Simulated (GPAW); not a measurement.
## SnS (Fm-3m): the S K absorption edge

Aim: the dependence of the S K near-edge features of SnS (Fm-3m) on volume.

Calculated with GPAW 26.7.0; X-ray absorption from dipole matrix elements to empty bands, plane-wave PAW LDA.

## 1. Set-up

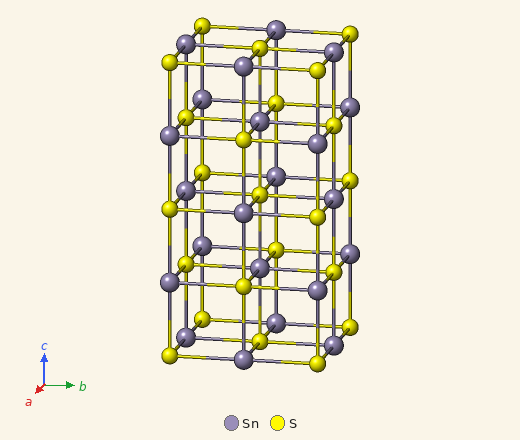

The cell as given, slightly off an axis (tin purple, sulfur yellow). 1×1×2 cells are drawn. This picture shows the conventional cell, with its axes. Some periodic images of atoms are drawn too.

As a file:

```cif
data_structure
_symmetry_space_group_name_H-M 'Fm-3m'
_symmetry_Int_Tables_number 225
_cell_length_a 5.8000
_cell_length_b 5.8000
_cell_length_c 5.8000
_cell_angle_alpha 90.000
_cell_angle_beta 90.000
_cell_angle_gamma 90.000
_cell_volume 195.11
loop_
_atom_site_label
_atom_site_type_symbol
_atom_site_symmetry_multiplicity
_atom_site_Wyckoff_symbol
_atom_site_fract_x
_atom_site_fract_y
_atom_site_fract_z
_atom_site_occupancy
Sn1 Sn 4 b 0.50000 0.00000 0.00000 1
S1 S 4 a 0.00000 0.00000 0.00000 1
```

## 2. Ground state of the crystal

The ground state comes first: it tells whether the system has a gap, which decides how the excited electron is treated.

File scf.py:

```python
import numpy as np
from ase import Atoms
from ase.parallel import parprint, paropen
from gpaw import GPAW, PW, FermiDirac, Mixer, MixerDif, setup_paths
from gpaw.test import gen
setup_paths.insert(0, '.')
gen('S', name='nch1s', xcname='LDA', corehole=(1, 0, 0), write_xml=True)
from gpaw.mpi import world
world.barrier()

atoms = Atoms('SnS',
    cell=[[0, 2.9, 2.9],
     [2.9, 0, 2.9],
     [2.9, 2.9, 0]],
    scaled_positions=[[0.5, 0.5, 0.5],
     [0, 0, 0]],
    pbc=True)
atoms.calc = calc = GPAW(legacy_gpaw=True, mode=PW(430, force_complex_dtype=True), xc='LDA', setups={1: 'nch1s'},
    kpts={'size': (7, 7, 7), 'gamma': True}, occupations=FermiDirac(0.05),
    charge=0, mixer=Mixer(0.1, 5, 50), maxiter=150,
    convergence={'density': 0.0001, 'eigenstates': 1e-6}, txt='scf.txt')
energy = atoms.get_potential_energy() + calc.get_reference_energy()
ef = calc.get_fermi_level()
out = dict(energy=energy, fermi=ef, forces=atoms.get_forces().tolist())
parprint(f'all-electron energy {energy:.4f} eV, Fermi level {ef:.4f} eV')
ev = np.array([[calc.get_eigenvalues(k, s) for k in range(len(calc.get_ibz_k_points()))] for s in range(calc.get_number_of_spins())])
out['homo'], out['lumo'], out['counts'] = ev[ev < ef].max(), ev[ev > ef].min(), sorted(set((ev < ef).sum((0, 2)).tolist()))
out['filled'] = (ev[:, 0] < ef).sum(1).tolist()
import json
with paropen('out.json', 'w') as f:
    json.dump(out, f)
```

The run is started by

```bash
$ OMP_NUM_THREADS=1 mpirun -n 4 gpaw python scf.py
```

Numbers of over 12 decimals in the logs are rounded to 6 here.

The program printed:

```text
Input parameters:
  convergence: {density: 0.0001,
                eigenstates: 1e-06}
  kpts: {gamma: True,
         size: (7, 7, 7)}
  maxiter: 150
  mixer: {backend: pulay,
          beta: 0.1,
          method: separate,
          nmaxold: 5,
          weight: 50}
  mode: {ecut: 430.0,
         force_complex_dtype: True,
         name: pw}
  occupations: {fixmagmom: False,
                name: fermi-dirac,
                width: 0.05}
  setups: {1: nch1s}

Initialize ...

[... PAW data sets ...]

Reference energy: -178690.170754  # eV

Spin-paired calculation

[... convergence settings ...]
Symmetries present (total): 48
  [... symmetry matrices ...]

343 k-points: 7 x 7 x 7 Monkhorst-Pack grid
20 k-points in the irreducible part of the Brillouin zone
       k-points in crystal coordinates                weights
   0:     0.00000000    0.00000000    0.00000000          1/343
   1:     0.14285714    0.14285714    0.00000000          6/343
   2:     0.14285714    0.14285714    0.14285714          8/343
   3:     0.28571429    0.14285714    0.14285714         12/343
   4:     0.28571429    0.28571429    0.00000000          6/343
   5:     0.28571429    0.28571429    0.14285714         24/343
   6:     0.28571429    0.28571429    0.28571429          8/343
   7:     0.42857143   -0.28571429   -0.28571429         12/343
   8:     0.42857143    0.28571429   -0.42857143         48/343
   9:     0.42857143    0.28571429   -0.28571429         24/343
          ...
  19:     0.42857143    0.42857143    0.42857143          8/343

Wave functions: Plane wave expansion
  Cutoff energy: 430.000 eV
  Number of coefficients (min, max): 965, 998
  Pulay-stress correction: 0.000000 eV/Ang^3 (de/decut=0.000000)
  Using FFTW library
  Wavefunction extrapolation:
    Improved wavefunction reuse through dual PAW basis

Occupation numbers: Fermi-Dirac:
  width: 0.0500  # eV

Eigensolver
   Davidson(niter=2)

Densities:
  Coarse grid: 20*20*20 grid
  Fine grid: 40*40*40 grid
  Total Charge: 0.000000

Density mixing:
  Method: separate
  Backend: pulay
  Linear mixing parameter: 0.1
  old densities: 5
  Width of damping distribution: 1.1
  Damping of long wavelength oscillations: 50

[... Hamiltonian set-up ...]
Number of atoms: 2
Number of atomic orbitals: 13
Number of bands in calculation: 13
Number of valence electrons: 20
Bands to converge: occupied

... initialized

Initializing position-dependent things.

Density initialized from atomic densities
Creating initial wave functions:
  13 bands from LCAO basis set

                Sn

       S

Atomic positions and initial magnetic moments

Positions:
   0 Sn     2.900000    2.900000    2.900000    ( 0.0000,  0.0000,  0.0000)
   1 S      0.000000    0.000000    0.000000    ( 0.0000,  0.0000,  0.0000)

Unit cell:
           periodic     x           y           z      points  spacing
  1. axis:    yes    0.000000    2.900000    2.900000    20     0.1674
  2. axis:    yes    2.900000    0.000000    2.900000    20     0.1674
  3. axis:    yes    2.900000    2.900000    0.000000    20     0.1674

  Lengths:   4.101219   4.101219   4.101219
  Angles:   60.000000  60.000000  60.000000

Effective grid spacing dv^(1/3) = 0.1827

iter:   1   -10.442969
iter:   2   -10.328605   -1.29  -1.25
iter:   3   -10.188560   -1.89  -1.36
iter:   4   -10.182878   -2.53  -1.69
iter:   5   -10.179522c  -3.93  -1.95
iter:   6   -10.179533c  -4.78  -2.98
iter:   7   -10.179471c  -5.14  -2.95
iter:   8   -10.179468c  -6.59c -3.48
iter:   9   -10.179467c  -7.54c -4.21c

Converged after 9 iterations.

Dipole moment: (0.000000, 0.000000, -0.000000) |e|*Ang

Energy contributions relative to reference atoms: (reference = -178690.170754)

Kinetic:         +8.828428
Potential:       -9.687359
External:        +0.000000
XC:              -9.402697
Entropy (-ST):   -0.000022
Local:           +0.082172
SIC:             +0.000000
--------------------------
Free energy:    -10.179478
Extrapolated:   -10.179467

Showing only first 2 kpts
 Kpt  Band  Eigenvalues  Occupancy
  0     8      3.49492    2.00000
  0     9      3.49492    2.00000
  0    10     10.73910    0.00000
  0    11     10.73910    0.00000

  1     8      3.19172    2.00000
  1     9      4.74553    2.00000
  1    10      8.22665    0.00000
  1    11     10.41675    0.00000

Fermi level: 6.28695

Gap: 0.885 eV
Transition (v -> c):
  (s=0, k=12, n=9, [0.43, 0.29, 0.29]) -> (s=0, k=12, n=10, [0.43, 0.29, 0.29])
No difference between direct/indirect transitions

Forces in eV/Ang:
  0 Sn    0.00000   -0.00000    0.00000
  1 S    -0.00000    0.00000    0.00000
Scalar-relativistic atomic LDA calculation for S (Sulfur, Z=16)
Core hole in 1s state (1s occupation: 2.0)
450 radial gridpoints.
|------------------------------------------------|
|------------------------------------------------|
[... the atom generator's iteration count ...]

Energy contributions:
-------------------------
Kinetic:     +398.923399
XC:           -24.210329
Potential:   -772.509196
-------------------------
Total:       -397.796126

state      eigenvalue         ekin         rmax
-----------------------------------------------
1s^2.0 :   -88.078630   121.519046        0.063
2s^2.0 :    -7.745453    18.438857        0.389
2p^6.0 :    -5.751715    17.606302        0.325
3s^2.0 :    -0.634959     2.788351        1.406
3p^4.0 :    -0.261139     1.948270        1.598
-----------------------------------------------
(units: Bohr and Hartree)

Generating PAW setup
Kinetic energy of the core from tauc = 386.637961
Cutoffs:
rc(s)=1.840
rc(p)=1.850
rc(d)=1.700
rc(vbar)=1.720
rc(comp)=1.430
rc(nct)=1.850

Kinetic energy of the core states: 385.553617
Charge: 0.0
Core electrons: 10.0
Valence electrons: 6.0
Pseudo-core charge: 0.059824
Shape function alpha=4.890
Pseudo-electron charge 6.430847
state    eigenvalue         norm
--------------------------------
3s(2) :    -0.634959     1.191395
*s    :     0.365041
3p(4) :    -0.261139     0.997058
*p    :     0.738861
*d    :     0.000000
--------------------------------

Diagonalizing with gridspacing h=0.050

state   all-electron     PAW
-------------------------------
3s:      -0.634959    -0.635587
3p:      -0.261139    -0.261554
*d:                    0.043150
*f:                    0.074695
-------------------------------
all-electron energy -178700.3502 eV, Fermi level 6.2869 eV
```

It took 3.5 s on 4 MPI ranks of Arm Neoverse V1, shared host; peak memory 0.16 GiB.

The mesh shows a gap of 0.88 eV, so the hole is first treated in a charged cell, without the excited electron.

## 3. Reference energy of the supercell

The photon energy needs a difference of total energies, so the cell and mesh of the coming hole run are first run without a hole.

scf.py: that of step 2 with these lines changed.

```diff
@@ -10,11 +10,17 @@
 
-atoms = Atoms('SnS',
-    cell=[[0, 2.9, 2.9],
-     [2.9, 0, 2.9],
-     [2.9, 2.9, 0]],
+atoms = Atoms('Sn4S4',
+    cell=[[0, -5.8, 0],
+     [-5.8, 0, 0],
+     [0, 0, -5.8]],
     scaled_positions=[[0.5, 0.5, 0.5],
-     [0, 0, 0]],
+     [0, 0.5, 0],
+     [0.5, 0, 0],
+     [0, 0, 0.5],
+     [0, 0, 0],
+     [0.5, 0, 0.5],
+     [0, 0.5, 0.5],
+     [0.5, 0.5, 0]],
     pbc=True)
-atoms.calc = calc = GPAW(legacy_gpaw=True, mode=PW(430, force_complex_dtype=True), xc='LDA', setups={1: 'nch1s'},
-    kpts={'size': (7, 7, 7), 'gamma': True}, occupations=FermiDirac(0.05),
+atoms.calc = calc = GPAW(legacy_gpaw=True, mode=PW(430, force_complex_dtype=True), xc='LDA', setups={4: 'nch1s'},
+    kpts={'size': (3, 3, 3), 'gamma': True}, occupations=FermiDirac(0.02),
     charge=0, mixer=Mixer(0.1, 5, 50), maxiter=150,
```

The program printed:

```text
Input parameters:
  convergence: {density: 0.0001,
                eigenstates: 1e-06}
  kpts: {gamma: True,
         size: (3, 3, 3)}
  maxiter: 150
  mixer: {backend: pulay,
          beta: 0.1,
          method: separate,
          nmaxold: 5,
          weight: 50}
  mode: {ecut: 430.0,
         force_complex_dtype: True,
         name: pw}
  occupations: {fixmagmom: False,
                name: fermi-dirac,
[...]
3s(2) :    -0.634959     1.191395
*s    :     0.365041
3p(4) :    -0.261139     0.997058
*p    :     0.738861
*d    :     0.000000
--------------------------------

Diagonalizing with gridspacing h=0.050

state   all-electron     PAW
-------------------------------
3s:      -0.634959    -0.635587
3p:      -0.261139    -0.261554
*d:                    0.043150
*f:                    0.074695
-------------------------------
all-electron energy -714801.9148 eV, Fermi level 6.2203 eV
[key lines of the parts left out:]
Converged after 9 iterations.
Dipole moment: (-0.000000, -0.000000, -0.000000) |e|*Ang
Free energy:    -41.231736
Fermi level: 6.22032
```

Elapsed: 6.4 s, on 4 MPI ranks; peak memory 0.22 GiB.

Reference energy: -714801.915 eV with the cores included.

[end of part 1 of 4]

[Banner, clock and machine lines of the logs are left out without a mark of their own.]

[Logs are printed without paths, hosts, clocks, repeated set-up lines and the standing remarks that a program may print on its own settings, such as how far it seeks lower states.]

[Hosts, paths, dates, database ids (printed as entryN), source tags and the programs' standing remarks are cut or masked in the printed files.]

[Lists of maxima count a maximum above −3 eV only where it reaches 4 % of the highest in the window and stands out from its surroundings by 2 % of it (1.5 % where it reaches 55 %); shoulders and weaker maxima are passed over, and of the rest the first, up to two pre-edge ones and the few strongest are named.]
